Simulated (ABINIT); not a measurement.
# Beyond one shot: SnSe2 (P-3m1), part 2 of 2

Aim: iterate the self-energy on SnSe2 (P-3m1) and follow the gap from cycle to cycle.

ABINIT 10.8.3; PBEsol and many-body steps on it, plane waves. Known limits of the many-body steps: not at the basis limit; no spin-orbit coupling; coarse k mesh.

So far. Step 5 (evGW0, cycle 1): Against G0W0 in ABINIT (3×3×2 mesh, 140 bands, screening to 106.1 eV, Godby-Needs plasmon pole), the gap moves by +0.150 eV. This first cycle still uses the starting levels; it takes the full correction, at all points of the mesh, and its linearised value is 1.630 eV. Step 6 (evGW0, cycle 2): Against the cycle before, the gap moves by −0.093 eV.

### Step 7. evGW0, cycle 3

Level of this step: evGW0 on PBEsol, plane waves, norm-conserving pseudopotentials (ABINIT).

run.abi reads:

```
acell 3*1.0 Angstrom
rprim 
  3.810999999987 0.000000000003 0.000000000000
  -1.905499999996 3.300422813810 0.000000000000
  0.000000000000 0.000000000000 6.136000000000
ntypat 2
znucl 50 34
natom 3
typat 1 2 2
xred 
  0.000000000000 0.000000000000 0.000000000000
  0.333333333333 0.666666666667 0.249000000000
  0.666666666667 0.333333333333 0.751000000000
pp_dirpath "pseudos"
pseudos "Sn.upf, Se.upf"
ecut 48
ngkpt 3 3 2
nshiftk 1
shiftk 0 0 0
kptopt 1
chksymbreak 0
istwfk *1
occopt 1
irdwfk 1
optdriver 4
nband 140
gwcalctyp 10
ecutsigx 48
symsigma 1
nkptgw 6
kptgw 
  0.0000000000 0.0000000000 0.0000000000
  0.3333333333 0.0000000000 0.0000000000
  0.3333333333 0.3333333333 0.0000000000
  0.0000000000 0.0000000000 0.5000000000
  0.3333333333 0.0000000000 0.5000000000
  0.3333333333 0.3333333333 0.5000000000
bdgw 
  30 39
  30 39
  30 39
  30 39
  30 39
  30 39
ecuteps 3.9
irdscr 1
ppmodel 1
irdqps 1
indata_prefix "in"
outdata_prefix "out"
tmpdata_prefix "tmp"
```

Launch:

```console
> OMP_NUM_THREADS=1 mpirun -n 4 abinit run.abi > log
```

Numbers of over 12 decimals in the logs are rounded to 6 here.

Log:

```text
.Version 10.8.3 of ABINIT. v10.8.2 released Aug 2026.

 Symmetries : space group P-3 m 1 (#164); Bravais hP (primitive hexag.)
[... echo of the input left out ...]
== DATASET  1 ==================================================================
-   mpi_nproc: 4, omp_nthreads: 1 (-1 if OMP is not activated)

--- !DatasetInfo
iteration_state: {dtset: 1, }
dimensions: {natom: 3, nkpt: 6, mband: 140, nsppol: 1, nspinor: 1, nspden: 1, mpw: 8305, }
cutoff_energies: {ecut:  48.0, pawecutdg:  -1.0, }
[...]
.  kptgw no:  4; Maximum DeltaE = (   0.005   0.000) for band index:  7
.  kptgw no:  5; Maximum DeltaE = (   0.014   0.003) for band index: 10
.  kptgw no:  6; Maximum DeltaE = (  -0.009   0.001) for band index:  2

== END DATASET(S) ==============================================================
================================================================================

 -outvars: echo values of variables after computation  --------
           etotal      0.0000000000E+00
            nband         140
             nkpt           6
          spgroup         164
 [... the other variables as echoed above ...]

 Calculation completed.
```

The job ended after 53 s (4 MPI ranks of Arm Neoverse V1, shared host; peak memory 1.7 GiB).

Numbers from this step:

```
quasiparticle gap on the mesh                         : 1.697 eV
gap of the density functional on the mesh             : 1.003 eV
k of the valence top                                  : 0, 0, 0
k of the conduction bottom                            : 0, 0, 0
least direct quasiparticle gap on the computed points : 1.697 eV
```

Against the cycle before, the gap moves by +0.010 eV.

### Step 8. Screening, 3×3×2 mesh, 140 bands, screening to 106.1 eV

This step: RPA screening on PBEsol, plane waves, norm-conserving pseudopotentials.

run.abi reads:

```
acell 3*1.0 Angstrom
rprim 
  3.810999999987 0.000000000003 0.000000000000
  -1.905499999996 3.300422813810 0.000000000000
  0.000000000000 0.000000000000 6.136000000000
ntypat 2
znucl 50 34
natom 3
typat 1 2 2
xred 
  0.000000000000 0.000000000000 0.000000000000
  0.333333333333 0.666666666667 0.249000000000
  0.666666666667 0.333333333333 0.751000000000
pp_dirpath "pseudos"
pseudos "Sn.upf, Se.upf"
ecut 48
ngkpt 3 3 2
nshiftk 1
shiftk 0 0 0
kptopt 1
chksymbreak 0
istwfk *1
occopt 1
irdwfk 1
optdriver 3
nband 140
ecuteps 3.9
inclvkb 2
awtr 1
symchi 1
gwcalctyp 10
mbpt_sciss 0.754 eV
nqptdm 1
qptdm 
  0 0 0
indata_prefix "in"
outdata_prefix "out"
tmpdata_prefix "tmp"
```

Log:

```text
.Version 10.8.3 of ABINIT. v10.8.2 released Aug 2026.

 Symmetries : space group P-3 m 1 (#164); Bravais hP (primitive hexag.)
[... echo of the input left out ...]
== DATASET  1 ==================================================================
-   mpi_nproc: 4, omp_nthreads: 1 (-1 if OMP is not activated)

--- !DatasetInfo
iteration_state: {dtset: 1, }
dimensions: {natom: 3, nkpt: 6, mband: 140, nsppol: 1, nspinor: 1, nspden: 1, mpw: 8305, }
cutoff_energies: {ecut:  48.0, pawecutdg:  -1.0, }
electrons: {nelect:   7.00000000E+01, charge:   0.00000000E+00, occopt:   1.00000000E+00, tsmear:   1.00000000E-02, }

 SCREENING: Calculation of the susceptibility and dielectric matrices

 Based on a program developped by R.W. Godby, V. Olevano, G. Onida, and L. Reining.
 Incorporated in ABINIT by V. Olevano, G.-M. Rignanese, and M. Torrent.
.Using double precision arithmetic ; gwpc =  8

[... cell and pseudopotentials left out ...]
--------------------------------------------------------------------------------

 ==== K-mesh for the wavefunctions ====
 Number of points in the irreducible wedge :     6
[... list of points left out ...]
 Together with 12 symmetry operations and time-reversal symmetry
 yields    18 points in the full Brillouin Zone.

 ==== Q-mesh for the screening function ====
 Number of points in the irreducible wedge :     6
[... list of points left out ...]
 Together with 12 symmetry operations and time-reversal symmetry
 yields    18 points in the full Brillouin Zone.

 setmesh: FFT mesh size selected  =    25x   25x   48
          total number of points  =        30000

 vcoul_init : cutoff-mode = AUXILIARY_FUNCTION
 q-points for optical limit:   1
     1)      0.000010    0.000020    0.000030

 Dielectric matrix will be calculated only for some
 selected q points provided by the user through the input variables
 nqptdm and qptdm

- screening: taking advantage of time-reversal symmetry
- Maximum band index for partially occupied states nbvw = 35
- Remaining bands to be divided among processors   nbcw = 105
- Number of bands treated by each node ~26

 rdqps: reading QP wavefunctions of the previous step
        looking for file in_QPS
 file not found, 1st iteration initialized with KS eigenelements

 screening : performing a first self-consistency
 update of the energies in W by a scissor operator
 applying a scissor operator of [eV] :   0.754

 Number of electrons calculated from density =   70.0000; Expected =   70.0000
 average of density, n =  0.134403
 r_s =    1.2111
 omega_plasma =   35.3638 [eV]

 calculating chi0 at frequencies [eV] :
  1    0.000000E+00    0.000000E+00
  2    0.000000E+00    3.536384E+01

--------------------------------------------------------------------------------
  q-point number  1        q = ( 0.000000, 0.000000, 0.000000) [r.l.u.]
--------------------------------------------------------------------------------
[... chi0 elements left out ...]
 For q-point:  0.000010 0.000020 0.000030
  dielectric constant =  16.9069
  dielectric constant without local fields =  18.9660

  Average fulfillment of the sum rule on Im[epsilon] for q-point    1 :     39.18  [%]
[... wings left out ...]
== END DATASET(S) ==============================================================
================================================================================

 -outvars: echo values of variables after computation  --------
           etotal      0.0000000000E+00
            nband         140
             nkpt           6
          spgroup         164
 [... the other variables as echoed above ...]

 Calculation completed.
```

It took 27 s on 4 MPI ranks; peak memory 1.2 GiB; 1.8 min of CPU time.

This step gave:

| Item | Value |
| --- | --- |
| ε∞ with local fields, on this mesh, along the program's q direction | 16.91 |
| the same without local fields | 18.97 |
| plasma frequency | 35.36 eV |
| plane waves in the screening matrix | 197 |

This screening uses the functional's bands under a rigid shift, the mean opening of the cycle before.

### Step 9. Screening, 3×3×2 mesh, 140 bands, screening to 106.1 eV

This step: RPA screening on PBEsol from quasiparticle energies, plane waves, norm-conserving pseudopotentials.

Edit run.abi of step 8 so:

```diff
@@ -30,7 +30,11 @@
 symchi 1
+irdqps 1
 gwcalctyp 10
-mbpt_sciss 0.754 eV
-nqptdm 1
+nqptdm 5
 qptdm 
-  0 0 0
+  0.3333333333 0.0000000000 0.0000000000
+  0.3333333333 0.3333333333 0.0000000000
+  0.0000000000 0.0000000000 0.5000000000
+  0.3333333333 0.0000000000 0.5000000000
+  0.3333333333 0.3333333333 0.5000000000
 indata_prefix "in"
```

mrgscr.stdin reads:

```
2
merged
q0_SCR
out_SCR
1
```

Launch:

```console
> OMP_NUM_THREADS=1 mpirun -n 4 abinit run.abi > log; mrgscr < mrgscr.stdin
```

Log:

```text
.Version 10.8.3 of ABINIT. v10.8.2 released Aug 2026.

 Symmetries : space group P-3 m 1 (#164); Bravais hP (primitive hexag.)
[... echo of the input left out ...]
== DATASET  1 ==================================================================
-   mpi_nproc: 4, omp_nthreads: 1 (-1 if OMP is not activated)

--- !DatasetInfo
iteration_state: {dtset: 1, }
dimensions: {natom: 3, nkpt: 6, mband: 140, nsppol: 1, nspinor: 1, nspden: 1, mpw: 8305, }
cutoff_energies: {ecut:  48.0, pawecutdg:  -1.0, }
[...]
q-point number  1        q = ( 0.333333, 0.000000, 0.000000) [r.l.u.]
--------------------------------------------------------------------------------
[... chi0 elements left out ...]
  Average fulfillment of the sum rule on Im[epsilon] for q-point    2 :     41.64  [%]

--------------------------------------------------------------------------------
  q-point number  2        q = ( 0.333333, 0.333333, 0.000000) [r.l.u.]
--------------------------------------------------------------------------------
[... chi0 elements left out ...]
  Average fulfillment of the sum rule on Im[epsilon] for q-point    3 :     40.05  [%]

 [... 3 further q-points ...]
```

Wall time 30 s (4 MPI ranks); peak memory 1.1 GiB; 2 min of CPU time.

Numbers from this step:

| Item | Value |
| --- | --- |
| plasma frequency | 35.36 eV |
| plane waves in the screening matrix | 197 |

This screening reads the quasiparticle levels of the cycle before.

### Step 10. evGW, cycle 1

This step: evGW on PBEsol, plane waves, norm-conserving pseudopotentials.

Edit run.abi of step 9 so:

```diff
@@ -24,12 +24,10 @@
 irdwfk 1
-optdriver 3
+optdriver 4
 nband 140
-ecuteps 3.9
-inclvkb 2
-awtr 1
-symchi 1
-irdqps 1
 gwcalctyp 10
-nqptdm 5
-qptdm 
+ecutsigx 48
+symsigma 1
+nkptgw 6
+kptgw 
+  0.0000000000 0.0000000000 0.0000000000
   0.3333333333 0.0000000000 0.0000000000
@@ -39,2 +37,13 @@
   0.3333333333 0.3333333333 0.5000000000
+bdgw 
+  30 39
+  30 39
+  30 39
+  30 39
+  30 39
+  30 39
+ecuteps 3.9
+irdscr 1
+ppmodel 1
+irdqps 1
 indata_prefix "in"
```

Launch:

```console
> OMP_NUM_THREADS=1 mpirun -n 4 abinit run.abi > log
```

Log:

```text
.Version 10.8.3 of ABINIT. v10.8.2 released Aug 2026.

 Symmetries : space group P-3 m 1 (#164); Bravais hP (primitive hexag.)
[... echo of the input left out ...]
== DATASET  1 ==================================================================
-   mpi_nproc: 4, omp_nthreads: 1 (-1 if OMP is not activated)

--- !DatasetInfo
iteration_state: {dtset: 1, }
dimensions: {natom: 3, nkpt: 6, mband: 140, nsppol: 1, nspinor: 1, nspden: 1, mpw: 8305, }
cutoff_energies: {ecut:  48.0, pawecutdg:  -1.0, }
[...]
.  kptgw no:  4; Maximum DeltaE = (  -0.052  -0.000) for band index:  2
.  kptgw no:  5; Maximum DeltaE = (  -0.091   0.000) for band index:  1
.  kptgw no:  6; Maximum DeltaE = (  -0.058   0.012) for band index:  1

== END DATASET(S) ==============================================================
================================================================================

 -outvars: echo values of variables after computation  --------
           etotal      0.0000000000E+00
            nband         140
             nkpt           6
          spgroup         164
 [... the other variables as echoed above ...]

 Calculation completed.
```

The job ended after 54 s (4 MPI ranks; peak memory 1.7 GiB; 3.6 min of CPU time).

Numbers from this step:

| Property | Result |
| --- | --- |
| quasiparticle gap on the mesh | 1.792 eV |
| gap of the density functional on the mesh | 1.003 eV |
| k of the valence top | 0, 0, 0 |
| k of the conduction bottom | 0, 0, 0 |
| least direct quasiparticle gap on the computed points | 1.792 eV |

Against G0W0 in ABINIT (3×3×2 mesh, 140 bands, screening to 106.1 eV, Godby-Needs plasmon pole), the gap moves by +0.162 eV.

### Step 11. Screening, 3×3×2 mesh, 140 bands, screening to 106.1 eV

This step: RPA screening on PBEsol, plane waves, norm-conserving pseudopotentials.

run.abi reads:

```
acell 3*1.0 Angstrom
rprim 
  3.810999999987 0.000000000003 0.000000000000
  -1.905499999996 3.300422813810 0.000000000000
  0.000000000000 0.000000000000 6.136000000000
ntypat 2
znucl 50 34
natom 3
typat 1 2 2
xred 
  0.000000000000 0.000000000000 0.000000000000
  0.333333333333 0.666666666667 0.249000000000
  0.666666666667 0.333333333333 0.751000000000
pp_dirpath "pseudos"
pseudos "Sn.upf, Se.upf"
ecut 48
ngkpt 3 3 2
nshiftk 1
shiftk 0 0 0
kptopt 1
chksymbreak 0
istwfk *1
occopt 1
irdwfk 1
optdriver 3
nband 140
ecuteps 3.9
inclvkb 2
awtr 1
symchi 1
gwcalctyp 10
mbpt_sciss 0.855 eV
nqptdm 1
qptdm 
  0 0 0
indata_prefix "in"
outdata_prefix "out"
tmpdata_prefix "tmp"
```

Log:

```text
.Version 10.8.3 of ABINIT. v10.8.2 released Aug 2026.

 Symmetries : space group P-3 m 1 (#164); Bravais hP (primitive hexag.)
[... echo of the input left out ...]
== DATASET  1 ==================================================================
-   mpi_nproc: 4, omp_nthreads: 1 (-1 if OMP is not activated)

--- !DatasetInfo
iteration_state: {dtset: 1, }
dimensions: {natom: 3, nkpt: 6, mband: 140, nsppol: 1, nspinor: 1, nspden: 1, mpw: 8305, }
cutoff_energies: {ecut:  48.0, pawecutdg:  -1.0, }
[...]
[... chi0 elements left out ...]
 For q-point:  0.000010 0.000020 0.000030
  dielectric constant =  16.4407
  dielectric constant without local fields =  18.4209

  Average fulfillment of the sum rule on Im[epsilon] for q-point    1 :     39.31  [%]
[... wings left out ...]
== END DATASET(S) ==============================================================
================================================================================

 -outvars: echo values of variables after computation  --------
           etotal      0.0000000000E+00
            nband         140
             nkpt           6
          spgroup         164
 [... the other variables as echoed above ...]

 Calculation completed.
```

Elapsed: 28 s, on 4 MPI ranks; peak memory 1.2 GiB.

Numbers from this step:

* ε∞ with local fields, on this mesh, along the program's q direction: 16.44
* the same without local fields: 18.42
* plasma frequency: 35.36 eV
* plane waves in the screening matrix: 197

This screening uses the functional's bands under a rigid shift, the mean opening of the cycle before.

### Step 12. Screening, 3×3×2 mesh, 140 bands, screening to 106.1 eV

This step: RPA screening on PBEsol from quasiparticle energies, plane waves, norm-conserving pseudopotentials.

Edit run.abi of step 11 so:

```diff
@@ -30,7 +30,11 @@
 symchi 1
+irdqps 1
 gwcalctyp 10
-mbpt_sciss 0.855 eV
-nqptdm 1
+nqptdm 5
 qptdm 
-  0 0 0
+  0.3333333333 0.0000000000 0.0000000000
+  0.3333333333 0.3333333333 0.0000000000
+  0.0000000000 0.0000000000 0.5000000000
+  0.3333333333 0.0000000000 0.5000000000
+  0.3333333333 0.3333333333 0.5000000000
 indata_prefix "in"
```

mrgscr.stdin is that of step 9.

Launch:

```console
> OMP_NUM_THREADS=1 mpirun -n 4 abinit run.abi > log; mrgscr < mrgscr.stdin
```

Log:

```text
.Version 10.8.3 of ABINIT. v10.8.2 released Aug 2026.

 Symmetries : space group P-3 m 1 (#164); Bravais hP (primitive hexag.)
[... echo of the input left out ...]
== DATASET  1 ==================================================================
-   mpi_nproc: 4, omp_nthreads: 1 (-1 if OMP is not activated)

--- !DatasetInfo
iteration_state: {dtset: 1, }
dimensions: {natom: 3, nkpt: 6, mband: 140, nsppol: 1, nspinor: 1, nspden: 1, mpw: 8305, }
cutoff_energies: {ecut:  48.0, pawecutdg:  -1.0, }
[...]
q-point number  1        q = ( 0.333333, 0.000000, 0.000000) [r.l.u.]
--------------------------------------------------------------------------------
[... chi0 elements left out ...]
  Average fulfillment of the sum rule on Im[epsilon] for q-point    2 :     41.79  [%]

--------------------------------------------------------------------------------
  q-point number  2        q = ( 0.333333, 0.333333, 0.000000) [r.l.u.]
--------------------------------------------------------------------------------
[... chi0 elements left out ...]
  Average fulfillment of the sum rule on Im[epsilon] for q-point    3 :     40.16  [%]

 [... 3 further q-points ...]
```

It took 31 s on 4 MPI ranks; peak memory 1.1 GiB; 2.1 min of CPU time.

This step gave:

* plasma frequency: 35.36 eV
* plane waves in the screening matrix: 197

This screening reads the quasiparticle levels of the cycle before.

### Step 13. evGW, cycle 2

This step: evGW on PBEsol, plane waves, norm-conserving pseudopotentials.

Edit run.abi of step 12 so:

```diff
@@ -24,12 +24,10 @@
 irdwfk 1
-optdriver 3
+optdriver 4
 nband 140
-ecuteps 3.9
-inclvkb 2
-awtr 1
-symchi 1
-irdqps 1
 gwcalctyp 10
-nqptdm 5
-qptdm 
+ecutsigx 48
+symsigma 1
+nkptgw 6
+kptgw 
+  0.0000000000 0.0000000000 0.0000000000
   0.3333333333 0.0000000000 0.0000000000
@@ -39,2 +37,13 @@
   0.3333333333 0.3333333333 0.5000000000
+bdgw 
+  30 39
+  30 39
+  30 39
+  30 39
+  30 39
+  30 39
+ecuteps 3.9
+irdscr 1
+ppmodel 1
+irdqps 1
 indata_prefix "in"
```

Launch:

```console
> OMP_NUM_THREADS=1 mpirun -n 4 abinit run.abi > log
```

Log:

```text
.Version 10.8.3 of ABINIT. v10.8.2 released Aug 2026.

 Symmetries : space group P-3 m 1 (#164); Bravais hP (primitive hexag.)
[... echo of the input left out ...]
== DATASET  1 ==================================================================
-   mpi_nproc: 4, omp_nthreads: 1 (-1 if OMP is not activated)

--- !DatasetInfo
iteration_state: {dtset: 1, }
dimensions: {natom: 3, nkpt: 6, mband: 140, nsppol: 1, nspinor: 1, nspden: 1, mpw: 8305, }
cutoff_energies: {ecut:  48.0, pawecutdg:  -1.0, }
[...]
.  kptgw no:  4; Maximum DeltaE = (   0.006  -0.000) for band index:  9
.  kptgw no:  5; Maximum DeltaE = (  -0.002   0.001) for band index:  2
.  kptgw no:  6; Maximum DeltaE = (  -0.016   0.000) for band index:  2

== END DATASET(S) ==============================================================
================================================================================

 -outvars: echo values of variables after computation  --------
           etotal      0.0000000000E+00
            nband         140
             nkpt           6
          spgroup         164
 [... the other variables as echoed above ...]

 Calculation completed.
```

Elapsed: 54 s, on 4 MPI ranks; peak memory 1.7 GiB; 3.6 min of CPU time.

This step gave:

```yaml
quasiparticle_gap_on_the_mesh: 1.797 eV
gap_of_the_density_functional_on_the_mesh: 1.003 eV
k_of_the_valence_top: 0, 0, 0
k_of_the_conduction_bottom: 0, 0, 0
least_direct_quasiparticle_gap_on_the_computed_points: 1.797 eV
```

Against the cycle before, the gap moves by +0.005 eV.

### Step 14. The runs together

Times are wall times on 4 MPI ranks of Arm Neoverse V1, shared host, good to a factor of about two. A run's time includes the screening step that it read.

| run | mesh | bands | screening cutoff (eV) | DFT gap (eV) | gap on the mesh (eV) | direct (eV) | ε∞ used | time |
| --- | --- | --- | --- | --- | --- | --- | --- | --- |
| G0W0 | 3×3×2 | 140 | 106.1 | 1.003 | 1.630 | 1.630 | 22.02 | 61 s |
| evGW0, cycle 1 | 3×3×2 | 140 | 106.1 | 1.003 | 1.780 | 1.780 | 22.02 | 1.7 min |
| evGW0, cycle 2 | 3×3×2 | 140 | 106.1 | 1.003 | 1.687 | 1.687 | 22.02 | 1.7 min |
| evGW0, cycle 3 | 3×3×2 | 140 | 106.1 | 1.003 | 1.697 | 1.697 | 22.02 | 1.8 min |
| evGW, cycle 1 | 3×3×2 | 140 | 106.1 | 1.003 | 1.792 | 1.792 | 16.91 | 1.8 min |
| evGW, cycle 2 | 3×3×2 | 140 | 106.1 | 1.003 | 1.797 | 1.797 | 16.44 | 1.9 min |

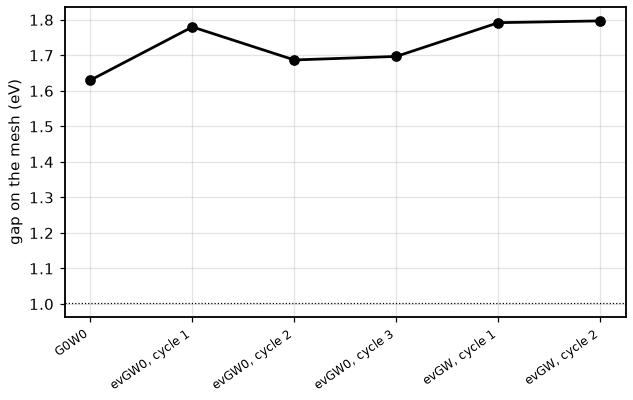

The gap through the cycles; the dotted line is the starting gap.

### Step 15. Summary of results

```yaml
g0w0: 1.630 eV
evgw0_cycle_1: 1.780 eV
evgw0_cycle_2: 1.687 eV
evgw0_cycle_3: 1.697 eV
evgw_cycle_1: 1.792 eV
evgw_cycle_2: 1.797 eV
known_limits: not at the basis limit; no spin-orbit coupling; coarse k mesh
```

**Reading.** Only the bands that the input lists are updated; the others, empty or deep, keep the functional's energies or take a rigid shift. The evGW loop starts from the last levels of evGW0, so its cycles and time come on top of those. evGW0 ends at 1.70 eV, +0.07 eV from G0W0, after 3 cycles that took 2.6 min beside the first screening; the last moved the gap by 0.010 eV. evGW ends at 1.80 eV, +0.17 eV from G0W0, after 2 cycles that took 3.7 min beside the first screening; the last moved the gap by 0.005 eV. The first cycle of evGW0 takes the full correction, without the factor Z, so it overshoots the one-shot value. Against experiment, by evGW, cycle 2: the gap of 1.80 eV lies +0.59 eV from the measured 1.21 ± 0.04 eV (electronic, 77.6 K, 2018); the gap of 1.80 eV lies +0.80 eV from the measured 1 eV (indirect, quoted 2018); the direct gap of 1.80 eV lies +0.59 eV from the measured 1.207 eV (exciton, 300 K, 2021). An exciton line or allowed optical edge lies below the quasiparticle gap by the binding energy; a forbidden edge can push the onset above it. These are gaps on the mesh, at modest bands and cutoff. The calculation has static nuclei and no excitons; a measured gap holds zero-point and thermal motion, which mostly lowers it. Bands and cutoff are finite, so the gap is not at the basis limit. The miss can reach some tenths of an eV and take either sign; the mesh is an error of its own. A denser mesh or path gives a starting gap of 0.67 eV: the GW mesh misses a band edge, so its gaps are not the fundamental one. The 3×3×2 mesh is coarse for this cell, which bears on the long-range parts of exchange and screening. In the updated screening the q = 0 part is built from Kohn-Sham bands under a rigid shift, the other q from the quasiparticle levels. The many-body steps are scalar-relativistic: spin-orbit coupling is not in them.

[Paths, hosts, dates, memory and timing lines, banners, echoed tables and standing remarks are left out of the program output.]

[Logs are printed without paths, hosts, clocks, repeated set-up lines and the standing remarks that a program may print on its own settings, such as how far it seeks lower states.]

[Runs of the session that timed out or met a known fault of the program may be left out.]

[Hosts, paths, dates, database ids (printed as entryN), source tags and the programs' standing remarks are cut or masked in the printed files.]

[G0W0 gaps are taken among the corrected bands and points alone; a level outside them can change the order at an edge.]

[Where the unnamed code stands beside ABINIT at settings called matched, ABINIT's density can come from a denser mesh and the files from another edition; pairs whose starting gaps differed by over 0.03 eV were left out, so agreement reads better than it is.]
